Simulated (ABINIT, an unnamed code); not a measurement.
# A GW run on AlAs (F-43m) in ABINIT, with inputs changed

Aim: change inputs of a GW run on AlAs (F-43m) and see what moves.

Method: PBE and many-body steps on it, plane waves, in ABINIT 10.8.3.

## (1) The structure

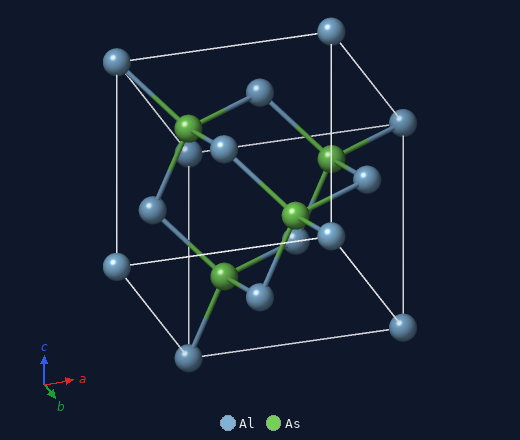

Start, viewed from a free direction; aluminium light blue, arsenic green. This picture shows the conventional cell, with its axes. Bonds to atoms that aren't drawn are left out. Some periodic images of atoms are drawn too.

The cell and positions come from the Crystallography Open Database and are kept as given unless a step says otherwise.

## (2) Screening, 6×6×6 mesh, 179 bands, screening to 212.2 eV

This step: ABINIT 10.8.3; RPA screening on PBE, plane waves, norm-conserving pseudopotentials.

The RPA dielectric matrix is built and inverted for each q.

File run.abi:

```
acell 3*1.0 Angstrom
rprim 
  0.000000000000 2.830400000000 2.830400000000
  2.830400000000 0.000000000000 2.830400000000
  2.830400000000 2.830400000000 -0.000000000000
ntypat 2
znucl 13 33
natom 2
typat 1 2
xred 
  0.000000000000 0.000000000000 0.000000000000
  0.250000000000 0.250000000000 0.250000000000
pp_dirpath "pseudos"
pseudos "Al.upf, As.upf"
ecut 44
ngkpt 6 6 6
nshiftk 1
shiftk 0 0 0
kptopt 1
chksymbreak 0
istwfk *1
occopt 1
irdwfk 1
optdriver 3
nband 179
ecuteps 7.8
inclvkb 2
awtr 1
symchi 1
indata_prefix "in"
outdata_prefix "out"
tmpdata_prefix "tmp"
```

Launch:

```bash
> OMP_NUM_THREADS=1 mpirun -n 4 abinit run.abi > log
```

The log of the run:

```text
.Version 10.8.3 of ABINIT. v10.8.2 released Aug 2026.

 Symmetries : space group F-4 3 m (#216); Bravais cF (face-center cubic)
[... echo of the input left out ...]
== DATASET  1 ==================================================================
-   mpi_nproc: 4, omp_nthreads: 1 (-1 if OMP is not activated)

--- !DatasetInfo
iteration_state: {dtset: 1, }
dimensions: {natom: 2, nkpt: 16, mband: 179, nsppol: 1, nspinor: 1, nspden: 1, mpw: 4314, }
cutoff_energies: {ecut:  44.0, pawecutdg:  -1.0, }
electrons: {nelect:   2.60000000E+01, charge:   0.00000000E+00, occopt:   1.00000000E+00, tsmear:   1.00000000E-02, }

 SCREENING: Calculation of the susceptibility and dielectric matrices

 Based on a program developped by R.W. Godby, V. Olevano, G. Onida, and L. Reining.
 Incorporated in ABINIT by V. Olevano, G.-M. Rignanese, and M. Torrent.
.Using double precision arithmetic ; gwpc =  8

[... cell and pseudopotentials left out ...]
--------------------------------------------------------------------------------

 ==== K-mesh for the wavefunctions ====
 Number of points in the irreducible wedge :    16
[... list of points left out ...]
 Together with 24 symmetry operations and time-reversal symmetry
 yields   216 points in the full Brillouin Zone.

 ==== Q-mesh for the screening function ====
 Number of points in the irreducible wedge :    16
[... list of points left out ...]
 Together with 24 symmetry operations and time-reversal symmetry
 yields   216 points in the full Brillouin Zone.

 setmesh: FFT mesh size selected  =    32x   32x   32
          total number of points  =        32768

 vcoul_init : cutoff-mode = AUXILIARY_FUNCTION
 q-points for optical limit:   1
     1)      0.000010    0.000020    0.000030

- screening: taking advantage of time-reversal symmetry
- Maximum band index for partially occupied states nbvw = 13
- Remaining bands to be divided among processors   nbcw = 166
- Number of bands treated by each node ~41

 Number of electrons calculated from density =   26.0000; Expected =   26.0000
 average of density, n =  0.084958
 r_s =    1.4111
 omega_plasma =   28.1162 [eV]

 calculating chi0 at frequencies [eV] :
  1    0.000000E+00    0.000000E+00
  2    0.000000E+00    2.811624E+01

--------------------------------------------------------------------------------
  q-point number  1        q = ( 0.000000, 0.000000, 0.000000) [r.l.u.]
--------------------------------------------------------------------------------
[... chi0 elements left out ...]
 For q-point:  0.000010 0.000020 0.000030
  dielectric constant =  10.1390
  dielectric constant without local fields =  11.5102

  Average fulfillment of the sum rule on Im[epsilon] for q-point    1 :     53.47  [%]
[... wings left out ...]
  q-point number  2        q = ( 0.166667, 0.000000, 0.000000) [r.l.u.]
--------------------------------------------------------------------------------
[... chi0 elements left out ...]
  Average fulfillment of the sum rule on Im[epsilon] for q-point    2 :     60.70  [%]

 [... 14 further q-points ...]
```

Elapsed: 8.5 min, on 4 MPI ranks of Arm Neoverse V1, shared host; peak memory 2.5 GiB; 34 min of CPU time.

Numbers from this step:

- ε∞ with local fields, on this mesh, along the program's q direction: 10.14
- the same without local fields: 11.51
- plasma frequency: 28.12 eV
- plane waves in the screening matrix: 331

Local fields lower ε∞ by 12 %.

## (3) Base

The self-energy is evaluated for the states that the input lists, and the levels follow from it, in one-shot runs by the linearised quasiparticle equation.

This step: G0W0 on PBE, plane waves, norm-conserving pseudopotentials.

Changes to run.abi since step 2:

```diff
@@ -23,8 +23,17 @@
 irdwfk 1
-optdriver 3
+optdriver 4
 nband 179
+gwcalctyp 0
+ecutsigx 44
+symsigma 1
+nkptgw 2
+kptgw 
+  0.0000000000 0.0000000000 0.0000000000
+  0.5000000000 0.5000000000 0.0000000000
+bdgw 
+  11 17
+  12 15
 ecuteps 7.8
-inclvkb 2
-awtr 1
-symchi 1
+irdscr 1
+ppmodel 1
 indata_prefix "in"
```

The log of the run:

```text
.Version 10.8.3 of ABINIT. v10.8.2 released Aug 2026.

 Symmetries : space group F-4 3 m (#216); Bravais cF (face-center cubic)
[... echo of the input left out ...]
== DATASET  1 ==================================================================
-   mpi_nproc: 4, omp_nthreads: 1 (-1 if OMP is not activated)

--- !DatasetInfo
iteration_state: {dtset: 1, }
dimensions: {natom: 2, nkpt: 16, mband: 179, nsppol: 1, nspinor: 1, nspden: 1, mpw: 4314, }
cutoff_energies: {ecut:  44.0, pawecutdg:  -1.0, }
electrons: {nelect:   2.60000000E+01, charge:   0.00000000E+00, occopt:   1.00000000E+00, tsmear:   1.00000000E-02, }

 SIGMA: Calculation of the GW corrections

 Based on a program developped by R.W. Godby, V. Olevano, G. Onida, and L. Reining.
 Incorporated in ABINIT by V. Olevano, G.-M. Rignanese, and M. Torrent.
.Using double precision arithmetic ; gwpc =  8

[... cell and pseudopotentials left out ...]
--------------------------------------------------------------------------------

 ==== K-mesh for the wavefunctions ====
 Number of points in the irreducible wedge :    16
[... list of points left out ...]
 Together with 24 symmetry operations and time-reversal symmetry
 yields   216 points in the full Brillouin Zone.

 ==== Q-mesh for screening function ====
 Number of points in the irreducible wedge :    16
[... list of points left out ...]
 Together with 24 symmetry operations and time-reversal symmetry
 yields   216 points in the full Brillouin Zone.

 vcoul_init : cutoff-mode = AUXILIARY_FUNCTION
 q-points for optical limit:   1
     1)      0.000010    0.000020    0.000030
 setmesh: FFT mesh size selected  =    45x   45x   45
          total number of points  =        91125

 Number of electrons calculated from density =   26.0000; Expected =   26.0000
 average of density, n =  0.084958
 r_s =    1.4111
 omega_plasma =   28.1162 [eV]

 === KS Band Gaps ===
  >>>> For spin  1
   Minimum direct gap =   2.0442 [eV], located at k-point      :   0.0000  0.0000  0.0000
   Fundamental gap    =   1.4358 [eV], Top of valence bands at :   0.0000  0.0000  0.0000
                                       Bottom of conduction at :   0.5000  0.5000  0.0000
 SIGMA fundamental parameters:
 PLASMON POLE MODEL  1
 number of plane-waves for SigmaX                 4279
 number of plane-waves for SigmaC and W            331
 number of plane-waves for wavefunctions          4279
 number of bands                                   179
 number of independent spin polarizations            1
 number of spinorial components                      1
 number of k-points in IBZ                          16
 number of q-points in IBZ                          16
 number of symmetry operations                      24
 number of k-points in BZ                          216
 number of q-points in BZ                          216
 number of frequencies for dSigma/dE                 9
 frequency step for dSigma/dE [eV]                0.25
 number of omega for Sigma on real axis              0
 max omega for Sigma on real axis  [eV]           0.00
 zcut for avoiding poles [eV]                     0.10

 EPSILON^-1 parameters (SCR file):
 dimension of the eps^-1 matrix on file            331
 dimension of the eps^-1 matrix used               331
 number of plane-waves for wavefunctions          4279
 number of bands                                   179
 number of q-points in IBZ                          16
 number of frequencies                               2
 number of real frequencies                          1
 number of imag frequencies                          1

 matrix elements of self-energy operator (all in [eV])

 Perturbative Calculation

--- !SelfEnergy_ee
iteration_state: {dtset: 1, }
kpoint     : [   0.000,    0.000,    0.000, ]
spin       : 1
KS_gap     :    2.044
QP_gap     :    2.803
Delta_QP_KS:    0.759
data: !SigmaeeData |
     Band     E0 <VxcDFT>   SigX SigC(E0)      Z dSigC/dE  Sig(E)    E-E0       E
       11   4.434 -13.043 -14.842   0.937   0.784  -0.275 -13.719  -0.676   3.758
       12   4.434 -13.043 -14.842   0.937   0.784  -0.275 -13.719  -0.676   3.758
       13   4.434 -13.043 -14.842   0.937   0.784  -0.275 -13.719  -0.676   3.758
       14   6.478 -11.877  -7.948  -3.824   0.794  -0.259 -11.794   0.082   6.560
       15   8.727  -9.579  -5.167  -4.371   0.785  -0.275  -9.547   0.032   8.759
       16   8.727  -9.579  -5.167  -4.371   0.785  -0.275  -9.547   0.032   8.759
       17   8.727  -9.579  -5.167  -4.371   0.785  -0.275  -9.547   0.032   8.759

--- !SelfEnergy_ee
iteration_state: {dtset: 1, }
kpoint     : [   0.500,    0.500,    0.000, ]
spin       : 1
KS_gap     :    3.609
QP_gap     :    4.355
Delta_QP_KS:    0.746
data: !SigmaeeData |
     Band     E0 <VxcDFT>   SigX SigC(E0)      Z dSigC/dE  Sig(E)    E-E0       E
       12   2.260 -11.606 -14.375   1.656   0.771  -0.298 -12.464  -0.857   1.403
       13   2.260 -11.606 -14.375   1.656   0.771  -0.298 -12.464  -0.857   1.403
       14   5.870  -8.455  -4.893  -3.701   0.802  -0.247  -8.567  -0.112   5.758
       15   6.735  -9.162  -5.383  -3.774   0.799  -0.252  -9.158   0.004   6.738

== END DATASET(S) ==============================================================
================================================================================

 -outvars: echo values of variables after computation  --------
           etotal      0.0000000000E+00
            nband         179
             nkpt          16
          spgroup         216
 [... the other variables as echoed above ...]

 Calculation completed.
```

Run time: 59 s. Hardware: 4 MPI ranks; peak memory 2.5 GiB.

This step gave:

```yaml
g0w0_gap_on_the_points_computed: 2 eV
starting_gap_on_the_mesh: 1.436 eV
k_of_the_valence_top: 0, 0, 0
k_of_the_conduction_bottom: 0.5, 0.5, 0
z_at_the_valence_top: 0.784
z_at_the_conduction_bottom: 0.802
least_direct_g0w0_gap_on_the_computed_points: 2.802 eV
```

The gap on the mesh goes from 1.44 eV to 2.00 eV, a correction of +0.56 eV.

## (4) Scissors in G

Changes to run.abi since step 3:

```diff
@@ -38,2 +38,3 @@
 ppmodel 1
+mbpt_sciss 0.5 eV
 indata_prefix "in"
```

The log of the run:

```text
.Version 10.8.3 of ABINIT. v10.8.2 released Aug 2026.

 Symmetries : space group F-4 3 m (#216); Bravais cF (face-center cubic)
[... echo of the input left out ...]
== DATASET  1 ==================================================================
-   mpi_nproc: 4, omp_nthreads: 1 (-1 if OMP is not activated)

--- !DatasetInfo
iteration_state: {dtset: 1, }
dimensions: {natom: 2, nkpt: 16, mband: 179, nsppol: 1, nspinor: 1, nspden: 1, mpw: 4314, }
cutoff_energies: {ecut:  44.0, pawecutdg:  -1.0, }
electrons: {nelect:   2.60000000E+01, charge:   0.00000000E+00, occopt:   1.00000000E+00, tsmear:   1.00000000E-02, }

 SIGMA: Calculation of the GW corrections

 Based on a program developped by R.W. Godby, V. Olevano, G. Onida, and L. Reining.
 Incorporated in ABINIT by V. Olevano, G.-M. Rignanese, and M. Torrent.
.Using double precision arithmetic ; gwpc =  8

[... cell and pseudopotentials left out ...]
--------------------------------------------------------------------------------

 ==== K-mesh for the wavefunctions ====
 Number of points in the irreducible wedge :    16
[... list of points left out ...]
 Together with 24 symmetry operations and time-reversal symmetry
 yields   216 points in the full Brillouin Zone.

 ==== Q-mesh for screening function ====
 Number of points in the irreducible wedge :    16
[... list of points left out ...]
 Together with 24 symmetry operations and time-reversal symmetry
 yields   216 points in the full Brillouin Zone.

 vcoul_init : cutoff-mode = AUXILIARY_FUNCTION
 q-points for optical limit:   1
     1)      0.000010    0.000020    0.000030
 setmesh: FFT mesh size selected  =    45x   45x   45
          total number of points  =        91125

 Number of electrons calculated from density =   26.0000; Expected =   26.0000
[...]
max omega for Sigma on real axis  [eV]           0.00
 zcut for avoiding poles [eV]                     0.10
 scissor energy [eV]                              0.50

 EPSILON^-1 parameters (SCR file):
 dimension of the eps^-1 matrix on file            331
 dimension of the eps^-1 matrix used               331
 number of plane-waves for wavefunctions          4279
 number of bands                                   179
 number of q-points in IBZ                          16
 number of frequencies                               2
 number of real frequencies                          1
 number of imag frequencies                          1

 matrix elements of self-energy operator (all in [eV])

 Perturbative Calculation

--- !SelfEnergy_ee
iteration_state: {dtset: 1, }
kpoint     : [   0.000,    0.000,    0.000, ]
spin       : 1
KS_gap     :    2.044
QP_gap     :    2.857
Delta_QP_KS:    0.813
data: !SigmaeeData |
     Band     E0 <VxcDFT>   SigX SigC(E0)      Z dSigC/dE  Sig(E)    E-E0       E
       11   4.434 -13.043 -14.842   0.976   0.786  -0.273 -13.689  -0.646   3.787
       12   4.434 -13.043 -14.842   0.976   0.786  -0.273 -13.689  -0.646   3.787
       13   4.434 -13.043 -14.842   0.976   0.786  -0.273 -13.689  -0.646   3.787
[...]
--- !SelfEnergy_ee
iteration_state: {dtset: 1, }
kpoint     : [   0.500,    0.500,    0.000, ]
spin       : 1
KS_gap     :    3.609
QP_gap     :    4.413
Delta_QP_KS:    0.804
data: !SigmaeeData |
     Band     E0 <VxcDFT>   SigX SigC(E0)      Z dSigC/dE  Sig(E)    E-E0       E
[...]
14   5.870  -8.455  -4.893  -3.721   0.803  -0.246  -8.484  -0.029   5.841
       15   6.735  -9.162  -5.383  -3.795   0.800  -0.250  -9.074   0.087   6.822

== END DATASET(S) ==============================================================
================================================================================

 -outvars: echo values of variables after computation  --------
           etotal      0.0000000000E+00
            nband         179
             nkpt          16
          spgroup         216
 [... the other variables as echoed above ...]

 Calculation completed.
```

Elapsed: 59 s, on 4 MPI ranks; peak memory 2.5 GiB; 3.9 min of CPU time.

Numbers from this step:

```
G0W0 gap on the points computed              : 2.054 eV
starting gap on the mesh                     : 1.436 eV
k of the valence top                         : 0, 0, 0
k of the conduction bottom                   : 0.5, 0.5, 0
Z at the valence top                         : 0.786
Z at the conduction bottom                   : 0.803
least direct G0W0 gap on the computed points : 2.857 eV
```

## (5) The runs together

Times are wall times on 4 MPI ranks of Arm Neoverse V1, shared host. The host was busy with other work, so they are no guide to cost. A run's time includes the screening step that it read.

| run | mesh | bands | screening cutoff (eV) | DFT gap (eV) | gap on the mesh (eV) | direct (eV) | ε∞ used | time |
| --- | --- | --- | --- | --- | --- | --- | --- | --- |
| base | 6×6×6 | 179 | 212.2 | 1.436 | 2.000 | 2.802 | 10.14 | 9.5 min |
| scissors in G | 6×6×6 | 179 | 212.2 | 1.436 | 2.054 | 2.857 | 10.14 | 9.5 min |

## (6) Summary of results

```json
{
  "base": "2.000 eV",
  "scissors in G": "2.054 eV",
  "known limits": "not at the basis limit; no spin-orbit coupling"
}
```

Scissors in G: +0.054 eV against base (keys changed: mbpt_sciss). Bands and cutoff are finite, so the gap is not at the basis limit. The miss can reach some tenths of an eV and take either sign; the mesh is an error of its own. In the G0W0 runs levels were corrected at 2 k points alone, so a gap called «on the mesh» is the least over those, and an edge elsewhere would be missed. The many-body steps are scalar-relativistic: spin-orbit coupling is not in them.

[Paths, hosts, dates, memory and timing lines, banners, echoed tables and standing remarks are left out of the program output.]

[Logs are printed without paths, hosts, clocks, repeated set-up lines and the standing remarks that a program may print on its own settings, such as how far it seeks lower states.]

[Runs of the session that timed out or met a known fault of the program may be left out.]

[Hosts, paths, dates, database ids (printed as entryN), source tags and the programs' standing remarks are cut or masked in the printed files.]

[G0W0 gaps are taken among the corrected bands and points alone; a level outside them can change the order at an edge.]

[Where the unnamed code stands beside ABINIT at settings called matched, ABINIT's density can come from a denser mesh and the files from another edition; pairs whose starting gaps differed by over 0.03 eV were left out, so agreement reads better than it is.]
